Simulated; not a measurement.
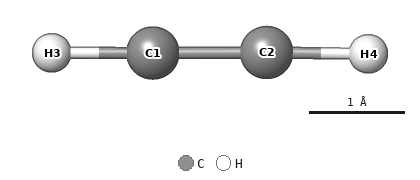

Fig. 1: The structure (ball-and-stick view, seen on its broad side; atoms are numbered from 1 in the order of the input).

Run report: C2H2, single-point calculation

C2H2, computed with RKS B3LYP-D4/def2-TZVPPD.

The geometry comes from this level: PBE0-D4/def2-TZVP.

The input:
```yaml
crystal:
  periodic: [false, false, false]
  atoms:
    - {symbol: C, position_ang: [0.423691, -0.935951, 2.696799]}
    - {symbol: C, position_ang: [-0.073806, -0.130620, 1.962278]}
    - {symbol: H, position_ang: [0.861529, -1.649178, 3.355017]}
    - {symbol: H, position_ang: [-0.507990, 0.582393, 1.292050]}
basis:
  gaussian: {orbitals: "def2-TZVPPD.json"}
hamiltonian: {xc: {name: B3LYP}, dispersion: d4}
```

Run on 4 threads of Intel Xeon, 31 GiB of memory available, shared host.

Launch command:
```bash
dft run in.yaml --threads 4 --pin off --events-out ev --progress --plain --max-ram 9574MiB
```

Output:
```
Functional definition: B3LYP
  name "B3LYP"
  cite "Stephens, Devlin, Chabalowski & Frisch, J. Phys. Chem. 98, 11623 (1994) doi:10.1021/j100096a001"
  cite "Becke, Phys. Rev. A 38, 3098 (1988) doi:10.1103/PhysRevA.38.3098"
  cite "Lee, Yang & Parr, Phys. Rev. B 37, 785 (1988) doi:10.1103/PhysRevB.37.785"
  cite "Vosko, Wilk & Nusair, Can. J. Phys. 58, 1200 (1980) doi:10.1139/p80-159"
  parameter a0 = 0.2
  parameter ax = 0.72
  parameter ac = 0.81
  exchange = (1 - a0 - ax)*slater_x + ax*b88_x + a0*exact_x
  correlation = (1 - ac)*vwn_rpa_c + ac*lyp_c
466 factors; their error is unknown
mean field evaluation 1: about -2100.4817 eV, gradient 4.4e1 eV
mean field evaluation 2: about -2099.2664 eV, gradient 4.8e1 eV
mean field evaluation 4: about -2105.2298 eV, gradient 7.1e-1 eV
mean field evaluation 8: about -2105.2275 eV, gradient 2.9e-2 eV
mean field -2105.22753094 eV, -77.3656847875 hartree, gradient 1.0e-5 eV, S^2 0.000000; 0 other end points of the search recorded, 0 dependent functions left out
reference -2105.22771679 eV, -77.3656916174 hartree; 7, 7 occupied and 101, 101 virtual orbitals, 466 factors
Total energy: -2105.27567214 eV, -77.3674539440 hartree
```

Results in brief:

| quantity | value |
| --- | --- |
| outcome | converged |
| total energy | −2105.2757 eV |
| mean-field energy | −2105.2277 eV |
| dispersion energy | −0.0480 eV |
| SCF solution under orbital rotations | stable |
| peak memory | 0.49 GiB |

Cost: the B3LYP-D4/def2-TZVPPD run behind this (4 atoms in its input) took 0.3 s (wall time) on 4 threads of Intel Xeon Platinum 8488C. The machine was shared with other jobs. The program was a development build.
